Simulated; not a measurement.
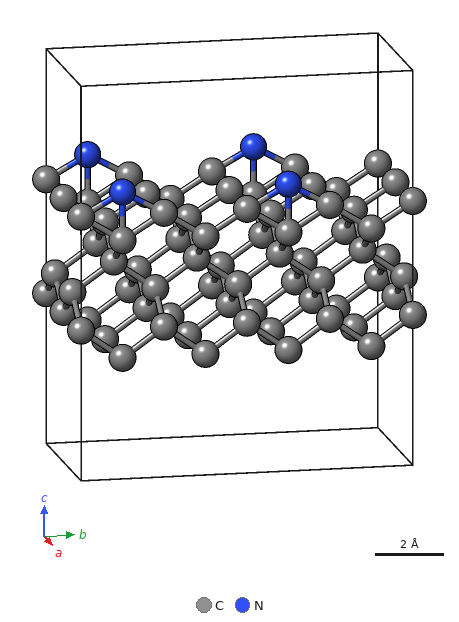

**Figure 1.** The input geometry (ball-and-stick view of the 1 × 2 repeat of the cell, with the vacuum cut short, seen slightly off an axis). An atom can appear more than once, as a periodic image. Near neighbours in the periodic cell (some may lie outside the picture): C has 2 C at 1.48 to 1.55 Å; C has 4 C at 1.48 to 1.57 Å; C has 4 C at 1.48 to 1.57 Å and 1 N at 1.47 Å; C has 2 C at 1.48 Å and 1 N at 1.44 Å; N has 3 C at 1.44 to 1.47 Å.

## Run report: C$_{24}$N, geometry relaxation (part 1 of 5)

- system: C$_{24}$N (slab, 25 atoms in the cell)
- method: DFT PBE, scalar-relativistic, plane waves, PAW, PAW set soft_1, spin-polarised

The structure derives from an entry of the Crystallography Open Database. The input holds or restrains some coordinates. Forces given for the steps count only the free coordinates. Figures and captions count atoms from 1; the log counts them from 0 in places.

### Input
```yaml
crystal:
  lattice:
    - [5.0509324483, 0.0, 0.0]
    - [0.0, 5.0509324483, 0.0]
    - [0.0, 0.0, 19.875493353]
  atoms:
    - { symbol: C, position: [0.0, 0.25, 0.201252866] }
    - { symbol: C, position: [0.0, 0.75, 0.201252866] }
    - { symbol: C, position: [0.5, 0.25, 0.201252866] }
    - { symbol: C, position: [0.5, 0.75, 0.201252866] }
    - { symbol: C, position: [0.0, 0.0, 0.2461768903] }
    - { symbol: C, position: [0.0, 0.5, 0.2461768903] }
    - { symbol: C, position: [0.5, 0.0, 0.2461768903] }
    - { symbol: C, position: [0.5, 0.5, 0.2461768903] }
    - { symbol: C, position: [0.25, 0.0, 0.2911009146] }
    - { symbol: C, position: [0.25, 0.5, 0.2911009146] }
    - { symbol: C, position: [0.75, 0.0, 0.2911009146] }
    - { symbol: C, position: [0.75, 0.5, 0.2911009146] }
    - { symbol: C, position: [0.25, 0.25, 0.3350346563] }
    - { symbol: C, position: [0.25, 0.75, 0.3350346563] }
    - { symbol: C, position: [0.75, 0.25, 0.3350346563] }
    - { symbol: C, position: [0.75, 0.75, 0.3350346563] }
    - { symbol: C, position: [0.0, 0.25, 0.3821901768] }
    - { symbol: C, position: [0.0, 0.75, 0.3821901768] }
    - { symbol: C, position: [0.5, 0.25, 0.3821901768] }
    - { symbol: C, position: [0.5, 0.75, 0.3821901768] }
    - { symbol: C, position: [0.0, 0.0, 0.4213980103] }
    - { symbol: C, position: [0.0, 0.5, 0.4213980103] }
    - { symbol: C, position: [0.5, 0.0, 0.4213980103] }
    - { symbol: C, position: [0.5, 0.5, 0.4213980103] }
    - { symbol: "N", position: [0.0, 0.25, 0.4562833399], spin: 3.0 }
basis:
  ecutwfc: 420
kpoints:
  mp_grid: { grid: [5, 5, 1] }
hamiltonian:
  xc: pbe
  pseudopotentials: { kind: paw, paw: { folder: soft_1 } }
scf:
  occupations: { method: gaussian, width: 0.05 }
output:
  forces: true
  eigenvalues: true
  populations: true
magnetization:
  spin_polarized: true
relax:
  adjacent_minimum: "off"
  f_tol: 0.025
  max_steps: 16
  constraints:
    - { sites: [0, 1, 2, 3, 4, 5, 6, 7, 8, 9, 10, 11, 12, 13, 14, 15, 16, 17, 18, 19, 20, 21, 22, 23] }
    - { sites: [24], fix: xy }
efield:
  axis: 3
  dipole_correction: true
  ramp_width: 0.04
```

Run as:
```bash
dft run input.yaml --threads 2 --pin off --max-ram 6144MiB --backend cpu --events-out ev --progress --plain --runs-dir out
```

### Output
```
Engine: dft, aarch64-unknown-linux-gnu
Pseudopotentials: kind: paw
Pseudopotential: C, paw, valence charge 4, recommended cutoff 420 eV (normal), [file]
Pseudopotential: N, paw, valence charge 5, recommended cutoff 420 eV (normal), [file]
Functional definition: PBE
  parameter kappa = 0.804
  parameter beta = 0.06672455060314922
  exchange = pbe_x(kappa = kappa, mu = beta*pi^2/3)
  correlation = pbe_c(beta = beta)
Crystal: 25 atoms, lattice volume = 507.062 Å³
Basis set: ecut = 420 eV, 9935 PW (Γ), exchange–correlation on 72×72×270 points (8 copies of the dense FFT grid, shifted against one another)
Bands: 77, of which v1, the nominal top of the filled ones, is band 51 counted from 1 (50 counted from 0)
Symmetry: 4 space group operations
k-points: 9 of 25
Non-local potential: C, projectors of the file, l = 0: 2, l = 1: 2, l = 2: 1
Non-local potential: N, projectors of the file, l = 0: 2, l = 1: 2, l = 2: 1
PAW form: soft (Blöchl's): semilocal exchange-correlation on the pseudo side does not see the compensation charge
PAW one-centre angular grid: C, 110 points (default); XC on 64 Gauss nodes
PAW one-centre angular grid: N, 110 points (default); XC on 64 Gauss nodes
Initial density: superposition of atomic densities (neutral atoms: chi_scale 0, normalization atom)
Starting moments: Σ|m| = 3 μB on 1 of 25 sites
Initial wavefunctions: pseudopotential atomic-orbital guess
Functional: x = pbe(κ = 0.804, μ = 0.2195149727645171), c = pbe(β = 0.06672455060314922)
```

The PBE relaxation behind this (25 atoms in its input) took 12 min on 2 threads of Arm Neoverse V1, with a peak memory of 1.7 GiB. The host was shared, so the time is rough. The program was a development build.
